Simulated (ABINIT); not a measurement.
**K2S (Fm-3m): refractive index against wavelength**

The refractive index of K2S (Fm-3m) below the direct gap (2.60 eV on the mesh) is read from one computed spectrum, n = √(Re ε).

Cell: a, b, c = 5.226, 5.226, 5.226 Å (primitive vectors), 3 atoms.

Method: ABINIT 10.8.3, PBE, independent particles, k-mesh 8×8×8, Lorentzian half width 0.05 eV.

Launch of the response step: `optic optic.abi`. The run took 97 s, its band step included, on 4 threads of Intel(R) Xeon(R) 6975P-C (Granite Rapids), with other jobs on the host.

```tsv
wavelength (nm)	photon energy E (eV)	n
3000	0.413	1.8759
2000	0.620	1.8810
1550	0.800	1.8873
1310	0.946	1.8938
1064	1.165	1.9059
850	1.459	1.9280
700	1.771	?
```

In the single-oscillator model n² − 1 = E₀E_d/(E₀² − E²), so 1/(n² − 1) = E₀/E_d − E²/(E₀E_d) is linear in E².

Working, on the rows shown:

| x = E² (eV²) | y = 1/(n² − 1) |
| --- | --- |
| 0.170801 | 0.396983 |
| 0.384302 | 0.393986 |
| 0.639837 | 0.390335 |
| 0.895757 | 0.386626 |
| 1.35784 | 0.379874 |
| 2.12762 | 0.368028 |

Means: x̄ = 0.92936, ȳ = 0.38597. Σ(x − x̄)(y − ȳ) = -0.03812, Σ(x − x̄)² = 2.577. Slope = -0.03812 / 2.577 = -0.01479; intercept = ȳ − slope · x̄ = 0.39972. Turned back into n, the line misses the rows shown by at most 0.00044.

Question: Predict the last column of the withheld row from the fit.

Answer: At x = 3.1372 the line gives y = 0.35331, that is 1.9571. The run gave 1.9609, so the extrapolation is off by 0.0038, 4 % of the range in the table.

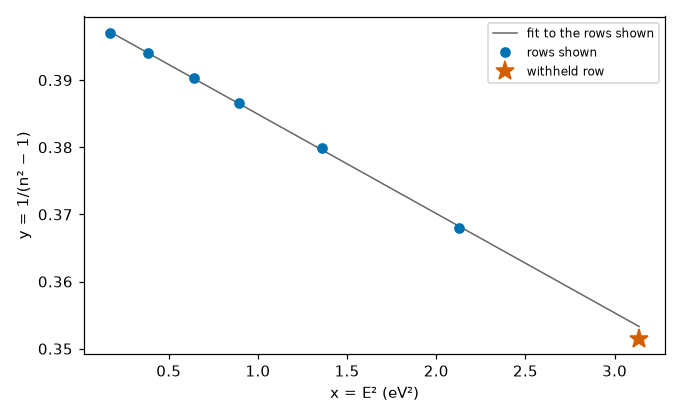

Refitted with all rows, the slope is -0.01531 and the intercept 0.4001. These give E₀ = √(intercept/−slope) = 5.11 eV and E_d = E₀/intercept = 12.8 eV; E₀ is 2.0 times the direct gap. The electronic limit at long wavelengths, without lattice vibrations, is n = √(1 + 1/intercept) = 1.871. Excitons are left out and so are local fields; PBE gaps are as a rule too small. The values come from a sum over the points of one k-mesh and carry its error, which grows as the direct gap shrinks.

[Logs are printed without paths, hosts, clocks, repeated set-up lines and the standing remarks that a program may print on its own settings, such as how far it seeks lower states.]
